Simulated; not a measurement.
Single-point calculation, with input and output: Al$_{3}$GaN$_{4}$

System: Al$_{3}$GaN$_{4}$ (Pm, 8 atoms in the cell).
Method: DFT r2SCAN, scalar-relativistic, plane waves, PAW, no spin polarisation.

The structure derives from a Materials Project entry. It belongs to a series of runs on one base structure; here: strain +0.025 along x and y, -0.050 along z, atoms carried along. Figures and captions count atoms from 1; the log counts them from 0 in places.

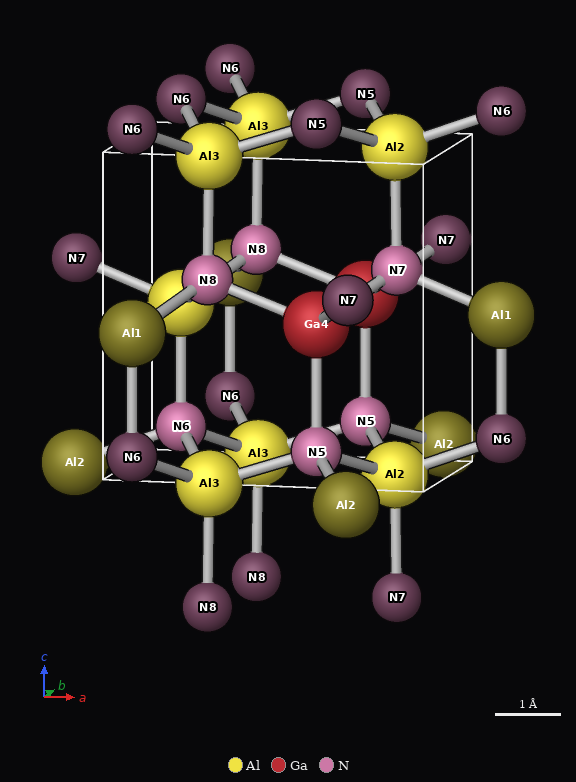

**Figure 1.** The input geometry (ball-and-stick view of the cell of the calculation, set on other vectors, seen slightly off an axis; neighbours outside the cell are drawn fainter; atoms are numbered from 1 in the order of the input). An atom can appear more than once, as a periodic image.

Summary:

- outcome: converged
- space group (tolerance 0.01 Å): Pm (6)
- electrons treated: 42
- free energy: −6961.4181 eV
- Fermi energy: 9.677 eV
- gap on the k-point mesh: 3.90 eV
- pressure: 1.73 GPa
- largest force (length of the vector): 1.154 eV/Å
- hardware: 2 threads of Arm Neoverse V2, 24 GiB of memory available, shared host
- wall time: 18 s (CPU time 35 s)
- peak memory: 0.54 GiB

Input:
```yaml
crystal:
  lattice:
    - [5.1640342547, 0.0, 5.79149e-05]
    - [0.0, 3.2030725463, 0.0]
    - [-0.0033730107, 0.0, 5.1398733296]
  atoms:
    - { symbol: Al, position: [0.5002216619, 0.5, 0.1672550744] }
    - { symbol: Al, position: [0.0006683707, 0.5, 0.8349019373] }
    - { symbol: Al, position: [0.0010043252, 0.0, 0.3316444639] }
    - { symbol: Ga, position: [0.4994946877, 0.0, 0.6662044643] }
    - { symbol: "N", position: [0.1107069788, 0.0, 0.6663170124] }
    - { symbol: "N", position: [0.1226755896, 0.5, 0.1671322917] }
    - { symbol: "N", position: [0.6254135998, 0.5, 0.8406810066] }
    - { symbol: "N", position: [0.6234137862, 0.0, 0.3258647496] }
basis:
  ecutwfc: 500
kpoints:
  mp_grid: { grid: [6, 8, 4] }
hamiltonian:
  xc: r2scan
scf:
  occupations: { method: gaussian, width: 0.05 }
output:
  forces: true
  stress: true
  eigenvalues: true
```

Launch command:
```bash
dft run input.yaml --threads 2 --pin off --max-ram 5120MiB --backend cpu --events-out ev --progress --plain --runs-dir out
```

What the program printed:
```
Engine: dft, aarch64-unknown-linux-gnu
Pseudopotentials: kind: paw
Pseudopotential: Al, paw, valence charge 3, recommended cutoff 500 eV (meta_gga), Al.paw
Pseudopotential: Ga, paw, valence charge 13, recommended cutoff 500 eV (meta_gga), Ga.paw
Pseudopotential: N, paw, valence charge 5, recommended cutoff 500 eV (meta_gga), N.paw
Functional definition: r2SCAN
  parameter k0 = 0.174
  parameter k1 = 0.065
  parameter a1 = 4.9479
  exchange = r2scan_x(k0 = k0, k1 = k1, a1 = a1)
  correlation = r2scan_c
Crystal: 8 atoms, lattice volume = 85.017 Å³
Basis set: ecut = 500 eV, 2151 PW (Γ), exchange–correlation on 160×96×160 points (64 copies of the dense FFT grid, shifted against one another)
Bands: 29, of which v1, the nominal top of the filled ones, is band 21 counted from 1 (20 counted from 0)
Symmetry: 2 space group operations
Space group: Pm (ITA 6), of the structure as read, at distance tolerance 4.4e-5 Å
k-points: 70 of 192 (time reversal used)
Non-local potential: Al, projectors of the file, l = 0: 2, l = 1: 2, l = 2: 1
Non-local potential: Ga, projectors of the file, l = 0: 2, l = 1: 2, l = 2: 3, l = 3: 1
Non-local potential: N, projectors of the file, l = 0: 2, l = 1: 2, l = 2: 1
PAW form: soft (Blöchl's): semilocal exchange-correlation on the pseudo side does not see the compensation charge
PAW frozen core: Al, regenerated for the run's functional (the file was generated under x = pbe(κ = 0.804, μ = 0.2195149727645171), c = pbe(β = 0.06672455060314922))
PAW frozen core: Ga, regenerated for the run's functional (the file was generated under x = pbe(κ = 0.804, μ = 0.2195149727645171), c = pbe(β = 0.06672455060314922))
PAW frozen core: N, regenerated for the run's functional (the file was generated under x = pbe(κ = 0.804, μ = 0.2195149727645171), c = pbe(β = 0.06672455060314922))
PAW one-centre angular grid: Al, 302 points (default); XC on 160 Gauss nodes
PAW one-centre angular grid: Ga, 590 points (default); XC on 160 Gauss nodes
PAW one-centre angular grid: N, 302 points (default); XC on 160 Gauss nodes
Initial density: superposition of atomic densities (neutral atoms: chi_scale 0, normalization atom), corrected by the library's trained network
Initial wavefunctions: pseudopotential atomic-orbital guess
Functional: x = r2scan, c = r2scan; τ floored in thin density (d = 2e-4 eV/Å³)
SCF iter   1: F=—  HF=-6961.177388 eV  |F-HF|=—  |Δ(HF+E_count)|=         —  Δρ=8.39e-3  dr2=4.54e-2  dr2_τ=5.72e-1  ethr=1.77e-3  ⟨swp⟩=6.6  Hψ=10569  notcnv=0  defer=19
preconditioner: auto → Resta (q_TF=auto, 2.426 Å⁻¹)  ε∞=3.7  [insulator: Δε(μ)=3.841 eV  Ē_g=15.823 eV  σ=0.050 eV  W_gap=1.00  n_scr=18 (ndim 8)  ℏωp=26.1 eV  f_vac=0.000  D(μ)=0.00/eV (n_scr^D=0)  ε∞_Penn≈3.7]
SCF iter   2: F=—  HF=-6961.421364 eV  |F-HF|=—  |Δ(HF+E_count)|=   2.44e-1  Δρ=5.17e-3  dr2=1.85e-2  dr2_τ=3.52e-4  ethr=1.08e-4  ⟨swp⟩=2.5  Hψ=4437  notcnv=0  defer=228
SCF iter   3: F=—  HF=-6961.418847 eV  |F-HF|=—  |Δ(HF+E_count)|=   2.52e-3  Δρ=2.59e-3  dr2=2.85e-3  dr2_τ=2.94e-4  ethr=4.40e-5  ⟨swp⟩=2.0  Hψ=3324  notcnv=0  defer=158
automatic band count: iteration 3 solves 28 bands in place of 29: the levels show a gap, and the empty bands left out lie too high to hold charge; the band table lists the bands solved (type scf.n_extra_bands for more)
SCF iter   4: F=—  HF=-6961.418101 eV  |F-HF|=—  |Δ(HF+E_count)|=   7.46e-4  Δρ=3.58e-4  dr2=8.99e-5  dr2_τ=3.57e-5  ethr=6.79e-6  ⟨swp⟩=2.6  Hψ=3466  notcnv=0  defer=158
SCF iter   5: F=—  HF=-6961.418115 eV  |F-HF|=—  |Δ(HF+E_count)|=   1.33e-5  Δρ=1.36e-4  dr2=1.38e-5  dr2_τ=1.17e-6  ethr=2.14e-7  ⟨swp⟩=2.9  Hψ=3374  notcnv=0  defer=158
SCF iter   6: F=—  HF=-6961.418118 eV  |F-HF|=—  |Δ(HF+E_count)|=   3.38e-6  Δρ=6.70e-5  dr2=3.85e-6  dr2_τ=6.93e-7  ethr=3.28e-8  ⟨swp⟩=2.0  Hψ=3212  notcnv=0  defer=158
SCF iter   7: F=—  HF=-6961.418117 eV  |F-HF|=—  |Δ(HF+E_count)|=   7.64e-7  Δρ=1.28e-5  dr2=1.18e-7  dr2_τ=8.90e-9  ethr=9.16e-9  ⟨swp⟩=2.0  Hψ=2693  notcnv=0  defer=158
SCF iter   8: F=-6961.418117 eV  HF=-6961.418117 eV  |F-HF|=2.78e-9  |Δ(HF+E_count)|=   3.27e-8  Δρ=4.20e-6  dr2=1.29e-8  dr2_τ=1.47e-9  ethr=2.38e-10  ⟨swp⟩=9.6  Hψ=8189  notcnv=0
SCF 1 converged in 8 iterations: F = -6961.418117 eV  dr2 = 1.29e-8
  greatest PAW one-centre occupation: 0.995 electrons in one spin orbital (limit 2), on the Ga atom at site 3 (counted from 0), in its partial waves of l = 2
```

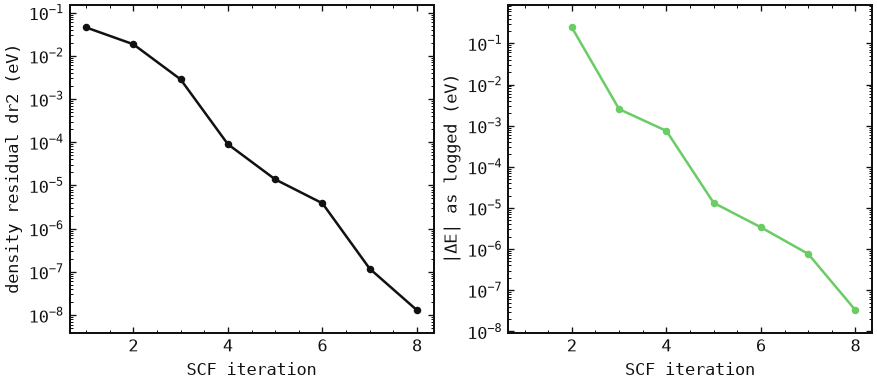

**Figure 2.** Convergence of the self-consistent field: density residual dr2 and size of the energy change against the SCF iteration. The residual falls at every step.

```
SCF converged after 8 iterations
Free energy (F): -6961.418117 eV
Harris-Foulkes:  -6961.418117 eV  (|F-HF|=2.78e-9)
Internal energy: -6961.418117 eV  (E = F + TS)
E sigma→0 (E₀):  -6961.418117 eV
Fermi energy:    9.677211 eV
--- Per-component energies (eV) ---
  E_band       = 7.742207
  E_kinetic    = 729.817656
  E_local      = -3158.466721  (includes V_loc(G=0)·N_el)
  E_nonlocal   = 639.612477
  E_hartree    = 1397.086195
  E_xc         = -418.667385
  E_vxc        = -501.581889  (∫ρ·V_xc dr)
  E_paw        = -3944.756524  (= ΣΔE_a)
  E_vpaw       = -522.869662  (= ΣTr[D̂ρ^β])
  E_aug_tail   = 0.000026  (compensation charges beyond the density's cutoff)
  E_vtau       = 27.060740  (kinetic-family band-sum trace: ∫τ·v_τ [+ j·A + Jᵃ·Aᵃ] dr)
  E_ewald      = -2205.092190
  E_core_change = -0.951652  (= ΣΔE_core)
  E_smearing   = -0.000000  (= −TS)
  E_closure    = 0.000000  (closes the sum)
  Σ components = -6961.418117   (vs F -6961.418117, Δ=0.00e0)
--- Forces (eV/Å), atoms counted from 1 ---
  atom   1  Al    -0.46248783    -0.00000000     0.86720963
  atom   2  Al    -0.44680705     0.00000000    -0.80169014
  atom   3  Al    -0.40151863     0.00000000    -0.87608160
  atom   4  Ga    -0.42654739    -0.00000000     0.88232101
  atom   5  N      0.36418948    -0.00000000     1.00595603
  atom   6  N      0.44349625    -0.00000000     0.89777274
  atom   7  N      0.53565638     0.00000000    -1.02235608
  atom   8  N      0.39426541     0.00000000    -0.95315824
  max |Σ_I F_I| component: 2.47e-4 eV/Å
--- Stress (GPa, compression-positive) ---
       -9.233748       0.000000      -0.189425
        0.000000      -6.973574      -0.000000
       -0.189346      -0.000000      21.400732
  P = ⅓ Tr σ = 1.7311 GPa (17.311 kbar)
--- Band table (eV; the first three rows and the last of 70) ---
  k-point 0: bands = ["-8.5916", "-7.1288", "-7.0834", "-6.1929", "-5.6779", "-5.5749", "-5.4832", "-4.9486", "-4.6126", "1.1261", "2.0445", "3.0888", "4.3361", "4.9527", "5.7131", "6.3778", "6.6677", "6.9969", "7.4578", "7.4770", "7.7273", "11.6271", "13.3780", "13.8079", "14.5899", "15.7656", "18.2073", "18.3999"]
  k-point 1: bands = ["-8.3845", "-7.3076", "-6.9935", "-6.3986", "-5.6785", "-5.5752", "-5.4834", "-5.0125", "-4.6711", "1.4121", "2.6733", "3.3336", "3.7667", "5.1500", "6.1598", "6.3028", "6.4011", "6.5604", "6.7641", "7.3419", "7.3948", "12.4543", "13.6992", "14.3015", "15.1685", "15.8811", "17.8937", "18.5591"]
  k-point 2: bands = ["-7.9096", "-7.7749", "-6.8912", "-6.5911", "-5.6791", "-5.5782", "-5.4835", "-4.9899", "-4.8095", "2.0816", "2.3464", "4.1050", "4.4976", "4.8877", "5.3805", "5.5988", "5.7715", "6.7578", "6.9630", "7.1099", "7.2181", "13.4933", "13.7849", "15.1266", "15.5668", "16.3971", "16.5277", "18.2652"]
  k-point 69: bands = ["-7.2340", "-7.0136", "-6.6099", "-6.2333", "-5.5850", "-5.5339", "-5.2337", "-4.9429", "-4.5675", "1.0422", "1.7712", "1.8221", "1.9680", "5.7804", "5.8124", "5.8958", "6.2140", "6.2986", "6.3165", "6.3369", "6.5325", "12.9533", "13.3609", "13.4357", "13.4990", "16.3705", "17.6087", "17.7175"]
```

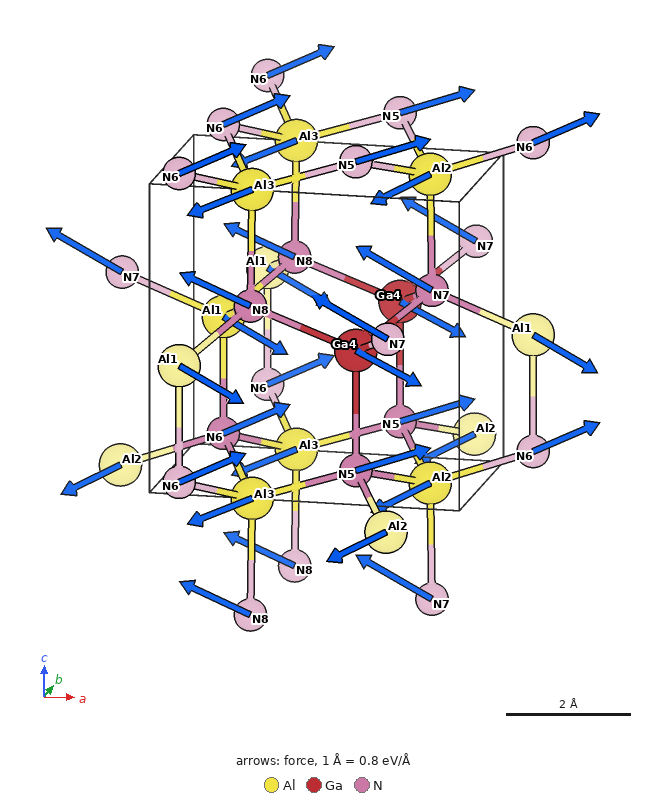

**Figure 3.** Forces on the atoms as blue arrows (ball-and-stick view of the cell of the calculation, set on other vectors, seen slightly off an axis; neighbours outside the cell are drawn fainter; atoms are numbered from 1 in the order of the input). The largest act on N7 (1.15 eV/Å); N5 (1.07 eV/Å); N8 (1.03 eV/Å); N6 (1.00 eV/Å), among others. The geometry is not a stationary point of this energy.

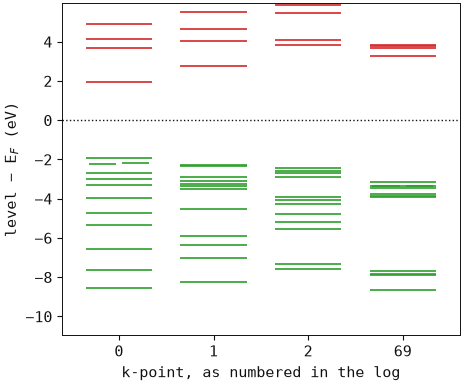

**Figure 4.** Kohn–Sham levels near the Fermi level (dotted) at the few k-points that the log prints; levels within 0.02 eV of each other stand side by side. Among these points the highest filled and lowest empty levels are 3.90 eV apart, which is the gap on the mesh.
